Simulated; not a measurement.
# ZnSe: GW calculation

System: ZnSe (2 atoms in the cell).
Method: DFT, HSE06, plane waves, PAW, no spin polarisation (unnamed code).

The structure derives from an entry of the Crystallography Open Database. Some settings of this run were made unusual or wrong on purpose. The geometry comes from this level: r2SCAN. Figures and captions count atoms from 1; the log counts them from 0 in places.

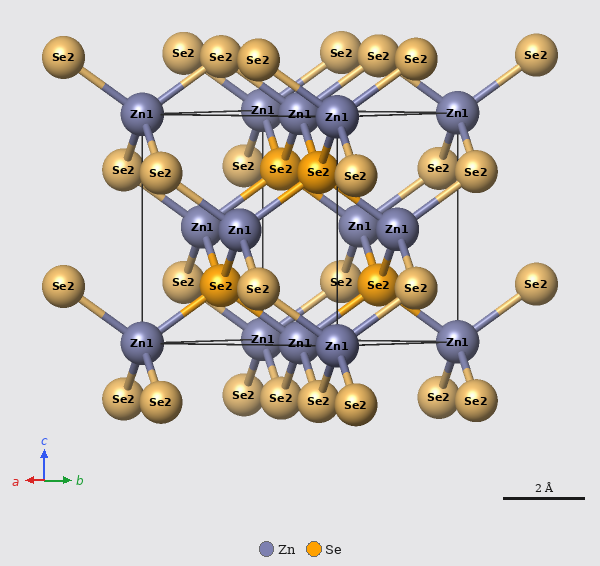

**Figure 1.** The structure (ball-and-stick view of the cell 4 times as large as that of the calculation, set on its symmetry axes, seen at an oblique angle; neighbours outside the cell are drawn fainter; atoms are numbered from 1 in the order of the input).

The input
```yaml
crystal:
  lattice:
    - [0.0, 2.8324246788, 2.8324246788]
    - [2.8324246788, 0.0, 2.8324246788]
    - [2.8324246788, 2.8324246788, 0.0]
  atoms:
    - { symbol: Zn, position: [0.0, 0.0, 0.0] }
    - { symbol: Se, position: [0.25, 0.25, 0.25] }
kpoints:
  mp_grid: { grid: [4, 4, 4] }
hamiltonian:
  xc: hse06
scf:
  occupations: { method: fixed }
gw:
  n_empty_bands: 2
  ecut_chi: 80
  qp_bands: [v1, c1]
  qp_kpoints: band_edges
  screening: { model: contour_deformation }
```

Machine: 4 threads of Arm Neoverse N1, 16 GiB of memory available, shared host.

Command:
```bash
dft run input.yaml --threads 4 --pin off --max-ram 3686MiB --backend cpu --events-out ev --progress --plain --runs-dir out
```

The program's output
```
Engine: dft, aarch64-unknown-linux-gnu
Pseudopotentials: kind: paw
Pseudopotential: Zn, paw, valence charge 12, recommended cutoff 420 eV (normal), Zn.paw
Pseudopotential: Se, paw, valence charge 16, recommended cutoff 420 eV (normal), Se.paw
Functional definition: HSE06
  parameter a = 0.25
  parameter omega = 0.11/bohr
  exchange = pbe_x - a*pbe_x_sr(omega) + a*exact_x_sr(omega)
  correlation = pbe_c
davidson cushion auto → on  (no smearing: the cushion is to keep the highest requested band from converging to the state above it; pin scf.eigensolver.cushion to override)
Crystal: 2 atoms, lattice volume = 45.447 Å³
Basis set: ecut = 420 eV, 893 PW (Γ)
Bands: 18, of which v1, the nominal top of the filled ones, is band 14 counted from 1 (13 counted from 0)
Symmetry: 24 space group operations
Space group: F-43m (ITA 216), of the structure as read, at distance tolerance 3.6e-5 Å
k-points: 8 of 64 (time reversal used)
Non-local potential: Zn, projectors of the file, l = 0: 2, l = 1: 2, l = 2: 3, l = 3: 1
Non-local potential: Se, projectors of the file, l = 0: 2, l = 1: 2, l = 2: 3, l = 3: 1
PAW form: soft (Blöchl's): semilocal exchange-correlation on the pseudo side does not see the compensation charge
PAW frozen core: Zn, regenerated for the run's functional, and the local potential with it (the file was generated under x = pbe(κ = 0.804, μ = 0.2195149727645171), c = pbe(β = 0.06672455060314922))
PAW frozen core: Se, regenerated for the run's functional, and the local potential with it (the file was generated under x = pbe(κ = 0.804, μ = 0.2195149727645171), c = pbe(β = 0.06672455060314922))
PAW one-centre angular grid: Zn, 590 points (default); XC on 64 Gauss nodes
PAW one-centre angular grid: Se, 590 points (default); XC on 64 Gauss nodes
Initial density: superposition of atomic densities (neutral atoms: chi_scale 0, normalization atom), corrected by the library's trained network
Initial wavefunctions: pseudopotential atomic-orbital guess
Functional: x = pbe(κ = 0.804, μ = 0.2195149727645171), c = pbe(β = 0.06672455060314922), warm-up for x = pbe(κ = 0.804, μ = 0.2195149727645171) + 0.25 (exact − pbe) at short range (hse, ω = 0.20786987370883472 Å⁻¹), c = pbe(β = 0.06672455060314922); HSE06 as pw.x's `hse` composes it (authors' and Libxc's form: `xc: wpbeh`)
SCF iter   1: F=—  HF=-8789.460490 eV  |F-HF|=—  |Δ(HF+E_count)|=         —  Δρ=1.83e-3  dr2=7.58e-4  ethr=1.77e-3  ⟨swp⟩=7.9  Hψ=664  notcnv=0
preconditioner: auto → none  [insulator: Δε(μ)=1.293 eV  Ē_g=11.909 eV  n_scr=14 (ndim 8)  ℏωp=23.4 eV  f_vac=0.121]
SCF iter   2: F=—  HF=-8789.460348 eV  |F-HF|=—  |Δ(HF+E_count)|=   1.42e-4  Δρ=1.02e-3  dr2=3.55e-4  ethr=2.71e-6  ⟨swp⟩=4.8  Hψ=568  notcnv=0
iter 3 solved again at ethr=4.46e-8 eV; its pass at ethr=1.27e-6 eV (dr2=1.25e-5 eV) is discarded
SCF iter   3: F=-8789.460197 eV  HF=-8789.460190 eV  |F-HF|=7.58e-6  |Δ(HF+E_count)|=   1.58e-4  Δρ=2.23e-4  dr2=1.25e-5  ethr=4.46e-8  ⟨swp⟩=2.2  Hψ=747  notcnv=0
SCF 1 stopped early in 3 iterations: F = -8789.460197 eV  dr2 = 1.25e-5
  greatest PAW one-centre occupation: 1.000 electrons in one spin orbital (limit 2), on the Se atom at site 1 (counted from 0), in its partial waves of l = 2
Initial density: handed on by an earlier stage of this run
Initial wavefunctions: those handed on with the density
Functional: x = pbe(κ = 0.804, μ = 0.2195149727645171) + 0.25 (exact − pbe) at short range (hse, ω = 0.20786987370883472 Å⁻¹), c = pbe(β = 0.06672455060314922); HSE06 as pw.x's `hse` composes it (authors' and Libxc's form: `xc: wpbeh`)
Exchange kernel: α = 0.2500, screened, ω = 0.2079 Å⁻¹, Wigner–Seitz truncation, v(0) = 1027.0918 eV·Å³, q-mesh 4×4×4, nearest image of the exchange supercell L = 16.02 Å, pair-density grid 15×15×15, without the augmentation charges, whose exchange is taken in its separable form by FFT convolution over the k-point mesh (sized by the pseudopotential files, 24×24×24 at the most), smooth part of the exact exchange by density-matrix convolution
Frozen-core exchange: fock
SCF iter   1: F=—  HF=-8791.151411 eV  |F-HF|=—  |Δ(HF+E_count)|=         —  Δρ=2.03e-2  dr2=9.55e-2  ethr=4.46e-7  ⟨swp⟩=6.9  Hψ=764  notcnv=0
preconditioner: auto → none  [insulator: Δε(μ)=2.400 eV  Ē_g=14.430 eV  n_scr=14 (ndim 8)  ℏωp=23.4 eV  f_vac=0.122]
SCF iter   2: F=—  HF=-8791.120522 eV  |F-HF|=—  |Δ(HF+E_count)|=   3.09e-2  Δρ=2.87e-3  dr2=5.29e-3  ethr=4.46e-7  ⟨swp⟩=5.0  Hψ=662  notcnv=0
SCF iter   3: F=—  HF=-8791.125195 eV  |F-HF|=—  |Δ(HF+E_count)|=   4.67e-3  Δρ=4.39e-3  dr2=3.96e-3  ethr=4.46e-7  ⟨swp⟩=4.9  Hψ=610  notcnv=0
SCF iter   4: F=—  HF=-8791.124839 eV  |F-HF|=—  |Δ(HF+E_count)|=   3.56e-4  Δρ=1.78e-3  dr2=6.40e-4  ethr=4.46e-7  ⟨swp⟩=4.0  Hψ=504  notcnv=0
SCF iter   5: F=—  HF=-8791.125811 eV  |F-HF|=—  |Δ(HF+E_count)|=   9.72e-4  Δρ=7.80e-4  dr2=1.40e-4  ethr=4.46e-7  ⟨swp⟩=4.0  Hψ=456  notcnv=0
SCF iter   6: F=-8791.125733 eV  HF=-8791.125733 eV  |F-HF|=6.62e-8  |Δ(HF+E_count)|=   7.74e-5  Δρ=1.48e-5  dr2=5.80e-6  ethr=4.46e-7  ⟨swp⟩=4.0  Hψ=403  notcnv=0
SCF 2 stopped early in 6 iterations: F = -8791.125733 eV  dr2 = 5.80e-6
hybrid outer 1: dexx = +1.185e-2 eV, tail = 7.42e-5 eV
Exchange kernel: α = 0.2500, screened, ω = 0.2079 Å⁻¹, Wigner–Seitz truncation, v(0) = 1027.0918 eV·Å³, q-mesh 4×4×4, nearest image of the exchange supercell L = 16.02 Å, pair-density grid 15×15×15, without the augmentation charges, whose exchange is taken in its separable form by FFT convolution over the k-point mesh (sized by the pseudopotential files, 24×24×24 at the most), smooth part of the exact exchange by density-matrix convolution
Frozen-core exchange: fock
SCF iter   1: F=—  HF=-8791.125386 eV  |F-HF|=—  |Δ(HF+E_count)|=         —  Δρ=9.49e-5  dr2=2.53e-6  ethr=1.32e-6  ⟨swp⟩=2.5  Hψ=325  notcnv=0
preconditioner: auto → none  [insulator: Δε(μ)=2.443 eV  Ē_g=14.155 eV  n_scr=14 (ndim 8)  ℏωp=23.4 eV  f_vac=0.124]
iter 2 solved again at ethr=5.16e-10 eV; its pass at ethr=8.32e-9 eV (dr2=1.44e-7 eV) is discarded
SCF iter   2: F=—  HF=-8791.125386 eV  |F-HF|=—  |Δ(HF+E_count)|=   2.86e-7  Δρ=2.95e-5  dr2=2.92e-7  ethr=5.16e-10  ⟨swp⟩=2.0  Hψ=864  notcnv=0
SCF iter   3: F=—  HF=-8791.125387 eV  |F-HF|=—  |Δ(HF+E_count)|=   8.72e-7  Δρ=2.22e-5  dr2=1.25e-7  ethr=5.16e-10  ⟨swp⟩=4.0  Hψ=485  notcnv=0
SCF iter   4: F=-8791.125387 eV  HF=-8791.125387 eV  |F-HF|=9.15e-10  |Δ(HF+E_count)|=   3.08e-8  Δρ=6.04e-6  dr2=8.50e-9  ethr=4.02e-10  ⟨swp⟩=3.0  Hψ=369  notcnv=0
SCF 3 converged in 4 iterations: F = -8791.125387 eV  dr2 = 8.50e-9
```

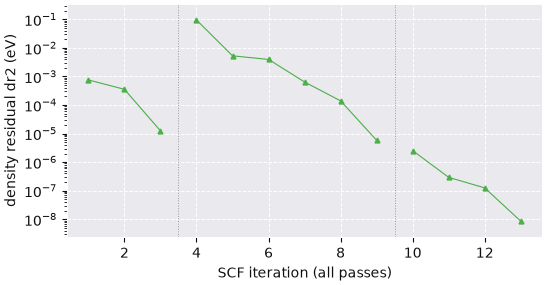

**Figure 2.** Convergence of the self-consistent field: density residual dr2 against the SCF iteration. The run starts with a semilocal functional; after that each stretch between dotted lines is one SCF of the hybrid functional between two exact rebuilds of the exchange operator by the outer loop. Early passes are stopped at a loose threshold. The passes take 3, 6 and 4 iterations.

```
hybrid outer 2: dexx = +9.265e-7 eV, tail = 5.09e-8 eV, Δε = 3.56e-3 eV (about 1.46e-4 eV left of the loop's levels)
NSCF: frozen V_eff on 8 k-points
Exchange-term sweep: 0 of 8 (spin, k) points
Exchange-term sweep: 1 of 8 (spin, k) points
Exchange-term sweep: 2 of 8 (spin, k) points
Exchange-term sweep: 3 of 8 (spin, k) points
Exchange-term sweep: 4 of 8 (spin, k) points
Exchange-term sweep: 5 of 8 (spin, k) points
Exchange-term sweep: 6 of 8 (spin, k) points
Exchange-term sweep: 7 of 8 (spin, k) points
Exchange-term sweep: 8 of 8 (spin, k) points
G₀W₀ screening: q 1/8
G₀W₀ screening: q 2/8 (q-point 5)
G₀W₀ screening: q 3/8 (q-point 6)
G₀W₀ screening: q 4/8 (q-point 2)
G₀W₀ screening: q 5/8 (q-point 4)
G₀W₀ screening: q 6/8 (q-point 8)
G₀W₀ screening: q 7/8 (q-point 3)
G₀W₀ screening: q 8/8 (q-point 7)
G₀W₀ self-energy: k 1/5
G₀W₀ self-energy: k 2/5
G₀W₀ self-energy: k 3/5
G₀W₀ self-energy: k 4/5
G₀W₀ self-energy: k 5/5
NSCF: frozen V_eff on 1 k-points
hybrid SCF converged: 2 outer / 10 inner (+3 warm-up), last move |dexx| = 9.26e-7 eV, tail = 5.09e-8 eV
Stability not checked: this state was not tested for a lower state beside it, because the functional holds exact exchange (a hybrid, or Hartree-Fock), whose exchange loop this test does not read (fock_operator; see scf.lower_state_search)
Free energy (F): -8791.125387 eV
Frozen-core exchange: fock
Harris-Foulkes:  -8791.125387 eV  (|F-HF|=9.15e-10)
Internal energy: -8791.125387 eV  (E = F + TS)
E sigma→0 (E₀):  -8791.125387 eV
Fermi energy:    6.165276 eV
--- Per-component energies (eV) ---
  E_band       = -453.798733
  E_kinetic    = 249.300130
  E_local      = -4400.056929  (includes V_loc(G=0)·N_el)
  E_nonlocal   = 22.367963
  E_hartree    = 2044.259953
  E_xc         = -192.387008
  E_vxc        = -120.140831  (∫ρ·V_xc dr)
  E_exx        = -110.199678  (= α·E_x^exact, valence–valence)
  E_paw        = -3681.714570  (= ΣΔE_a)
  E_vpaw       = -73.388284  (= ΣTr[D̂ρ^β])
  E_aug_tail   = -0.000900  (compensation charges beyond the density's cutoff)
  E_ewald      = -2722.264035
  E_core_change = -0.430313  (= ΣΔE_core)
  E_smearing   = -0.000000  (= −TS)
  E_closure    = -0.000000  (closes the sum)
  Σ components = -8791.125387   (vs F -8791.125387, Δ=1.82e-12)
--- Band table (eV; the first three rows and the last of 8) ---
  k-point 0: bands = ["-44.1790", "-44.1790", "-44.1790", "-44.1738", "-44.1738", "-8.1871", "-2.0982", "-2.0982", "-2.0982", "-1.7713", "-1.7713", "6.1653", "6.1653", "6.1653", "8.6091", "13.1140"]
  k-point 1: bands = ["-44.1790", "-44.1790", "-44.1790", "-44.1738", "-44.1738", "-7.7881", "-2.0525", "-2.0525", "-1.9851", "-1.7718", "-1.7718", "2.9375", "5.6660", "5.6660", "10.0612", "13.7733"]
  k-point 2: bands = ["-44.1789", "-44.1789", "-44.1789", "-44.1737", "-44.1737", "-7.3211", "-2.0184", "-2.0184", "-1.7579", "-1.7579", "-1.5851", "0.6258", "5.2512", "5.2512", "9.8294", "13.6602"]
  k-point 7: bands = ["-44.1790", "-44.1789", "-44.1788", "-44.1737", "-44.1737", "-7.0268", "-1.9611", "-1.9286", "-1.8074", "-1.7807", "-1.4282", "1.2426", "3.1644", "3.3863", "12.5954", "13.0667"]
  guard bands above this table: 2 of the run's 18 bands. The solve was not asked for them (output.publish_guard_bands: true or output.eigenvalues: true publishes all)
--- G₀W₀: contour deformation, 6 samples at zero and on the imaginary axis and 2 off it, 64 q-points, 2 empty bands' worth ---
  eigenvalues of the whole cell's RPA ε∞ on this k-mesh (on a slab, of 1 + 4πα/V) = 6.1844, 6.1844, 6.1844; static W/v taken at q = 0 is 0.161697
  bands read: the sum over 16 bands ends inside a degenerate multiplet in 3 slots, whose members it reads at an even weight; the widest, k=0: bands 16 to 18 (counted from 1) at 1/3 each
  gw.qp_kpoints: band_edges: 5 of 8 stored k-points solved, in 1 pass; an edge of the gap read off the rows below is read off those points alone
    valence top: of the k-points left out ik 5 came nearest to being solved in a further pass, in band 14 (counted from 1, as in the quasiparticle table): it holds the edge there only if its correction is more favourable than any solved in that band by at least 0.956 eV; those differ by 0.122 eV
    conduction bottom: of the k-points left out ik 3 came nearest to being solved in a further pass, in band 15 (counted from 1, as in the quasiparticle table): it holds the edge there only if its correction is more favourable than any solved in that band by at least 2.035 eV; those differ by 0.600 eV
  `?` marks the rows in doubt; gw_qp.tsv's column doubts and the gw_qp event give each row's grounds
    ik  band        ε_KS         Σx   Σc(E_QP)       V_xc       Z   E_QP_lin       E_QP  E_QP is
     0    14      6.1653   -20.9820     2.7120   -18.6875  0.8185     6.5803     6.5829  root
     0    15      8.6091    -8.9510    -2.1039   -12.9782  0.8434    10.6207    10.5323  root
     1    14      5.6660   -20.2224     2.7321   -17.8748  0.8134     6.0481     6.0504  root
     1    15     10.0612    -8.4507    -2.0900   -12.5691  0.8455    12.2029    12.0896  root ?
     2    14      5.2512   -19.6711     2.7806   -17.2557  0.8086     5.6141     5.6163  root
     2    15      9.8294    -8.3047    -2.0400   -12.3470  0.8487    11.9371    11.8317  root ?
     4    14      4.4841   -18.7265     2.8467   -16.1932  0.7992     4.7957     4.7975  root
     4    15     10.9501    -7.4485    -2.0440   -11.3424  0.8494    12.8828    12.8000  root
     6    14      3.8530   -17.9115     2.9293   -15.2775  0.7898     4.1466     4.1483  root
     6    15     10.0121    -6.4496    -2.0671    -9.9451  0.8489    11.4784    11.4405  root
```

Outcome

| quantity | value |
| --- | --- |
| outcome | converged |
| space group (tolerance 0.01 Å) | F-43m (216) |
| electrons treated | 28 |
| free energy | −8791.1254 eV |
| Fermi energy | 6.165 eV |
| gap on the k-point mesh | 2.44 eV |
| quasiparticle gap on the mesh | 3.95 eV |
| wall time | 17 s (CPU time 56 s) |
| peak memory | 0.75 GiB |

Some settings of this run were drawn to be unusual or wrong. It converged; results that depend on the unusual settings are not reference values. The GW levels are not extrapolated in basis or mesh.
